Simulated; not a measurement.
# SiCl+ (triplet): one geometry, many settings

Aim: run SiCl+ (triplet) at one geometry under a spread of methods and options, and see what each costs and gives.

Program: an electronic-structure code, Gaussian basis. Level of theory: the settings change from run to run. These are calculated values, not measurements.

9 further runs of the same task are left out: 3 that didn't finish, 6 set aside as unsound or not needed. Runs told in other sessions of the task aren't counted.

## 1. The geometry

The geometry is a PBE0/def2-TZVP stationary point (not a proven minimum) of the parent state, kept for this charge and spin.

2 atoms, charge 1, spin multiplicity 3.

Atoms are counted from 1 here; the program's logs count them from 0.

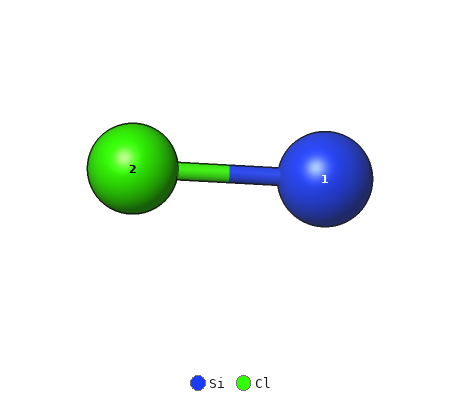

The geometry (silicon blue, chlorine green); atoms are numbered from 1 in the order of the file.

## 2. BCCD(T) on ROHF/6-31G

in.yaml reads:

```yaml
crystal:
  periodic: [false, false, false]
  atoms:
    - {symbol: Si, position_ang: [0.000000, 0.000000, 0.000000]}
    - {symbol: Cl, position_ang: [0.000000, 0.000000, 2.067100]}
basis:
  gaussian: {orbitals: 6-31G}
total_charge: 1
magnetization: {spin_polarized: false, initial_magnetization: 2}
correlation: {method: bccd_t, electrons: outside_noble_gas, diis_vectors: 2}
accuracy: high
scf: {lower_state_search: light}
```

On the command line:

```console
dft run in.yaml --threads 1 --pin off --events-out ev --progress --plain --max-ram 2393MiB
```

Log:

```text
Functional definition: HF
  name "HF"
  cite "Fock, Z. Phys. 61, 126 (1930) doi:10.1007/BF01340294"
  parent pbe
  exchange = exact_x
  correlation = 0
504 factors; integrals over basis functions are off by at most 3.1e-9 eV
mean field evaluation 1: about -20350.4001 eV, gradient 2.1e1 eV
mean field evaluation 2: about -20350.4091 eV, gradient 2.1e1 eV
mean field evaluation 4: about -20352.8796 eV, gradient 1.7e0 eV
mean field evaluation 8: about -20352.9722 eV, gradient 1.3e-1 eV
mean field evaluation 16: about -20350.9717 eV, gradient 1.9e1 eV
mean field evaluation 32: about -20351.8407 eV, gradient 2.3e0 eV
mean field evaluation 64: about -20352.8844 eV, gradient 2.0e0 eV
mean field evaluation 96: about -20351.8776 eV, gradient 7.5e-5 eV
mean field evaluation 128: about -20351.8834 eV, gradient 2.7e-1 eV
mean field evaluation 160: about -20348.4409 eV, gradient 4.8e-3 eV
mean field evaluation 192: about -20351.8776 eV, gradient 1.1e-2 eV
mean field evaluation 224: about -20348.4409 eV, gradient 3.4e-4 eV
mean field evaluation 256: about -20347.3201 eV, gradient 1.1e-2 eV
mean field evaluation 288: about -20351.8776 eV, gradient 4.5e-2 eV
mean field evaluation 320: about -20349.0429 eV, gradient 7.4e-4 eV
mean field evaluation 352: about -20352.9788 eV, gradient 7.9e-2 eV
mean field evaluation 384: about -20352.0679 eV, gradient 5.1e-4 eV
mean field evaluation 416: about -20348.0518 eV, gradient 9.4e0 eV
mean field -20352.97253066 eV, -747.9579447616 hartree, gradient 4.4e-8 eV, S^2 2.000000; 10 other end points of the search recorded, 0 dependent functions left out
mean field evaluation 448: about -20350.6221 eV, gradient 1.6e1 eV
mean field evaluation 480: about -20351.9071 eV, gradient 5.9e-2 eV
determinant -20352.97253066 eV, -747.9579447616 hartree, with singles and doubles -20355.11263910 eV, -748.0365922960 hartree
determinant -20352.06789523 eV, -747.9247000226 hartree, with singles and doubles -20353.83610047 eV, -747.9896803668 hartree
determinant -20351.87761916 eV, -747.9177075059 hartree, with singles and doubles -20353.65126375 eV, -747.9828877423 hartree
10 core orbitals not correlated: weight in the atoms' cores, before any rotation towards them, 1.000 or more for the frozen orbitals, at most 0.000 for the correlated occupied ones
reference -20352.97253066 eV, -747.9579447616 hartree; 6, 4 occupied and 10, 12 virtual orbitals, 504 factors
second order -1.72905202 eV of doubles, -0.03870310 eV of singles
cycle   1  -2.12250006 eV  change    1.8e-2 eV  update   2.2e-2
cycle   2  -2.11369388 eV  change    8.8e-3 eV  update   4.2e-3
cycle   3  -2.11462405 eV  change   -9.3e-4 eV  update   2.0e-3
cycle   4  -2.11350320 eV  change    1.1e-3 eV  update   6.0e-4
cycle   5  -2.11368577 eV  change   -1.8e-4 eV  update   2.6e-4
cycle   6  -2.11364420 eV  change    4.2e-5 eV  update   1.2e-4
cycle   7  -2.11369810 eV  change   -5.4e-5 eV  update   6.4e-5
cycle   8  -2.11369390 eV  change    4.2e-6 eV  update   3.1e-5
cycle   9  -2.11371456 eV  change   -2.1e-5 eV  update   1.4e-5
cycle  10  -2.11371436 eV  change    2.0e-7 eV  update   8.9e-6
cycle  11  -2.11371592 eV  change   -1.6e-6 eV  update   4.5e-6
cycle  12  -2.11371440 eV  change    1.5e-6 eV  update   2.6e-6
cycle  13  -2.11371449 eV  change   -8.3e-8 eV  update   1.0e-6
cycle  14  -2.11371389 eV  change    6.0e-7 eV  update   4.0e-7
cycle  15  -2.11371378 eV  change    1.0e-7 eV  update   2.6e-7
cycle  16  -2.11371374 eV  change    4.5e-8 eV  update   1.2e-7
cycle  17  -2.11371377 eV  change   -3.3e-8 eV  update   7.3e-8
cycle  18  -2.11371375 eV  change    1.7e-8 eV  update   3.3e-8
cycle  19  -2.11371326 eV  change    5.0e-7 eV  update   1.2e-7
cycle  20  -2.11371326 eV  change   -8.0e-9 eV  update   5.8e-8
cycle  21  -2.11371320 eV  change    5.9e-8 eV  update   2.3e-8
cycle  22  -2.11371320 eV  change    3.4e-9 eV  update   8.4e-9
cycle  23  -2.11371320 eV  change    1.6e-9 eV  update   3.4e-9
cycle  24  -2.11371320 eV  change   1.5e-11 eV  update   1.9e-9
cycle  25  -2.11371320 eV  change   8.6e-10 eV  update  9.1e-10
perturbative correction -0.09479937 eV, -0.0034838126 hartree
Total energy: -20355.18104323 eV, -748.0391061016 hartree
```

Wall time 2 s (1 thread of Arm Neoverse V1, shared host).

From the report: correlation -2.2085 eV; largest double amplitude 0.08.

## 3. CASSCF(4,3)/6-31G*

in.yaml reads:

```yaml
crystal:
  periodic: [false, false, false]
  atoms:
    - {symbol: Si, position_ang: [0.000000, 0.000000, 0.000000]}
    - {symbol: Cl, position_ang: [0.000000, 0.000000, 2.067100]}
basis:
  gaussian: {orbitals: "6-31G*"}
total_charge: 1
magnetization: {spin_polarized: false, initial_magnetization: 2}
correlation: {active_space: {window: {electrons: 4, orbitals: 3}, states: [{multiplicity: 3, weights: [1, 1, 0.5]}]}}
output: {forces: true}
```

Launched as before.

Log:

```text
Functional definition: HF
  name "HF"
  cite "Fock, Z. Phys. 61, 126 (1930) doi:10.1007/BF01340294"
  parent pbe
  exchange = exact_x
  correlation = 0
587 factors; integrals over basis functions are off by at most 1.4e-7 eV
mean field evaluation 1: about -20351.6028 eV, gradient 2.2e1 eV
mean field evaluation 2: about -20351.6454 eV, gradient 2.2e1 eV
mean field evaluation 4: about -20354.1466 eV, gradient 2.3e0 eV
mean field evaluation 8: about -20354.2816 eV, gradient 4.0e-1 eV
mean field evaluation 16: about -20350.1749 eV, gradient 2.3e1 eV
mean field evaluation 32: about -20352.9975 eV, gradient 9.8e-4 eV
mean field evaluation 64: about -20353.0202 eV, gradient 7.4e-1 eV
mean field evaluation 96: about -20353.2025 eV, gradient 2.2e-2 eV
mean field evaluation 128: about -20353.2069 eV, gradient 6.8e-7 eV
mean field -20354.28473454 eV, -748.0061673647 hartree, gradient 7.1e-6 eV, S^2 2.000000; 10 other end points of the search recorded, 0 dependent functions left out
reference -20354.28473454 eV, -748.0061673647 hartree; 16, 14 occupied and 22, 24 virtual orbitals, 587 factors
state -20353.48113399 eV, -747.9766355891 hartree
state -20352.98615322 eV, -747.9584453813 hartree
state -20346.50348555 eV, -747.7202117385 hartree
the calculation of the forces begins
Total energy: -20351.88761199 eV, -747.9180747358 hartree
Atom 0 at     0.000000     0.000000     0.000000 Å, force    -0.000000    -0.000000    -1.937939 eV/Å
Atom 1 at     0.000000     0.000000     2.067100 Å, force     0.000000     0.000000     1.937939 eV/Å
Dipole moment:    -0.000000     0.000000    -0.440675 e Å
```

Run time: 2.6 s. Hardware: 1 thread of Arm Neoverse V1, shared host.

From the report: 9 determinants; active occupations (of the averaged states) 1.40, 1.40, 1.20.

## 4. BCCD on UHF/def2-SVPD

in.yaml reads:

```yaml
crystal:
  periodic: [false, false, false]
  atoms:
    - {symbol: Si, position_ang: [0.000000, 0.000000, 0.000000]}
    - {symbol: Cl, position_ang: [0.000000, 0.000000, 2.067100]}
basis:
  gaussian: {orbitals: def2-SVPD}
total_charge: 1
magnetization: {spin_polarized: true, initial_magnetization: 2}
correlation: {method: bccd, electrons: valence, diis_vectors: 2}
accuracy: high
output: {forces: true}
```

Same command.

Log:

```text
Functional definition: HF
  name "HF"
  cite "Fock, Z. Phys. 61, 126 (1930) doi:10.1007/BF01340294"
  parent pbe
  exchange = exact_x
  correlation = 0
815 factors; integrals over basis functions are off by at most 3.3e-9 eV
mean field evaluation 1: about -20346.1163 eV, gradient 1.9e1 eV
mean field evaluation 2: about -20346.1948 eV, gradient 1.9e1 eV
mean field evaluation 4: about -20348.9762 eV, gradient 2.1e0 eV
mean field evaluation 8: about -20349.0899 eV, gradient 1.9e-1 eV
mean field evaluation 16: about -20349.0921 eV, gradient 2.8e-8 eV
mean field evaluation 32: about -20345.5723 eV, gradient 1.6e1 eV
mean field evaluation 64: about -20348.0569 eV, gradient 3.7e-8 eV
mean field evaluation 96: about -20348.4882 eV, gradient 6.1e0 eV
mean field evaluation 128: about -20347.7971 eV, gradient 4.5e-1 eV
mean field evaluation 160: about -20348.0569 eV, gradient 5.3e-3 eV
mean field evaluation 192: about -20349.0876 eV, gradient 9.1e-1 eV
mean field evaluation 224: about -20346.8086 eV, gradient 5.4e0 eV
mean field evaluation 256: about -20344.2380 eV, gradient 2.1e0 eV
mean field evaluation 288: about -20348.0569 eV, gradient 2.1e-2 eV
mean field evaluation 320: about -20347.7980 eV, gradient 3.3e-1 eV
mean field evaluation 352: about -20345.1722 eV, gradient 8.1e-3 eV
mean field evaluation 384: about -20346.0944 eV, gradient 5.4e0 eV
mean field evaluation 416: about -20343.6291 eV, gradient 2.1e-3 eV
mean field evaluation 448: about -20349.0920 eV, gradient 3.6e-2 eV
mean field evaluation 480: about -20348.0569 eV, gradient 2.8e-3 eV
mean field evaluation 512: about -20345.1433 eV, gradient 6.7e-1 eV
mean field -20349.09205068 eV, -747.8153397526 hartree, gradient 2.1e-8 eV, S^2 2.014210; 8 other end points of the search recorded, 0 dependent functions left out
determinant -20349.09205068 eV, -747.8153397526 hartree, with singles and doubles -20354.56232403 eV, -748.0163685901 hartree
determinant -20348.05692659 eV, -747.7772996437 hartree, with singles and doubles -20353.52122060 eV, -747.9781087447 hartree
determinant -20347.80139638 eV, -747.7679090818 hartree, with singles and doubles -20353.29833196 eV, -747.9699177383 hartree
10 core orbitals not correlated: weight in the atoms' cores, before any rotation towards them, 1.000 or more for the frozen orbitals, at most 0.000 for the correlated occupied ones
reference -20349.09205068 eV, -747.8153397526 hartree; 6, 4 occupied and 35, 37 virtual orbitals, 815 factors
second order -4.88829613 eV of doubles, -0.00000000 eV of singles
cycle   1  -5.45997515 eV  change   -1.1e-1 eV  update   2.1e-2
cycle   2  -5.46800269 eV  change   -8.0e-3 eV  update   5.5e-3
cycle   3  -5.46924185 eV  change   -1.2e-3 eV  update   2.5e-3
cycle   4  -5.46890241 eV  change    3.4e-4 eV  update   1.2e-3
cycle   5  -5.46964962 eV  change   -7.5e-4 eV  update   7.7e-4
cycle   6  -5.46977134 eV  change   -1.2e-4 eV  update   4.7e-4
cycle   7  -5.46992780 eV  change   -1.6e-4 eV  update   2.0e-4
cycle   8  -5.46993712 eV  change   -9.3e-6 eV  update   1.0e-4
cycle   9  -5.46996946 eV  change   -3.2e-5 eV  update   5.5e-5
cycle  10  -5.46995571 eV  change    1.4e-5 eV  update   3.1e-5
cycle  11  -5.46996024 eV  change   -4.5e-6 eV  update   2.2e-5
cycle  12  -5.46995447 eV  change    5.8e-6 eV  update   1.2e-5
cycle  13  -5.46995220 eV  change    2.3e-6 eV  update   9.0e-6
cycle  14  -5.46994808 eV  change    4.1e-6 eV  update   5.3e-6
cycle  15  -5.46994754 eV  change    5.4e-7 eV  update   3.5e-6
cycle  16  -5.46994575 eV  change    1.8e-6 eV  update   2.4e-6
cycle  17  -5.46994578 eV  change   -3.2e-8 eV  update   1.3e-6
cycle  18  -5.46994541 eV  change    3.7e-7 eV  update   9.5e-7
cycle  19  -5.46994575 eV  change   -3.4e-7 eV  update   5.1e-7
cycle  20  -5.46994567 eV  change    8.5e-8 eV  update   3.7e-7
cycle  21  -5.46994586 eV  change   -1.9e-7 eV  update   2.7e-7
cycle  22  -5.46994591 eV  change   -5.0e-8 eV  update   1.8e-7
cycle  23  -5.46994600 eV  change   -9.6e-8 eV  update   1.2e-7
cycle  24  -5.46994604 eV  change   -4.0e-8 eV  update   7.5e-8
cycle  25  -5.46994606 eV  change   -1.8e-8 eV  update   4.9e-8
cycle  26  -5.46994606 eV  change    1.6e-9 eV  update   3.4e-8
cycle  27  -5.46994593 eV  change    1.3e-7 eV  update   7.1e-8
cycle  28  -5.46994594 eV  change   -1.5e-8 eV  update   3.1e-8
cycle  29  -5.46994593 eV  change    9.6e-9 eV  update   1.4e-8
cycle  30  -5.46994594 eV  change   -3.8e-9 eV  update   8.0e-9
cycle  31  -5.46994594 eV  change   -1.2e-9 eV  update   3.7e-9
cycle  32  -5.46994594 eV  change   -1.9e-9 eV  update   2.0e-9
cycle  33  -5.46994594 eV  change   1.9e-10 eV  update   1.2e-9
cycle  34  -5.46994594 eV  change  -7.4e-10 eV  update  7.3e-10
the calculation of the forces begins
mean field evaluation 544: about -20349.0042 eV, gradient 3.7e-1 eV
Total energy: -20354.56199662 eV, -748.0163565583 hartree
Atom 0 at     0.000000     0.000000     0.000000 Å, force     0.000000     0.000000     0.688036 eV/Å
Atom 1 at     0.000000     0.000000     2.067100 Å, force    -0.000000    -0.000000    -0.688036 eV/Å
Dipole moment:    -0.000000    -0.000000    -0.847949 e Å
```

Run time: 16 s. Hardware: 1 thread of Arm Neoverse V1, shared host; peak memory 0.27 GiB.

From the report: ⟨S²⟩ of the determinant 2.014 (pure triplet: 2.00); correlation -5.4699 eV; largest double amplitude 0.06.

[end of part 1 of 2]
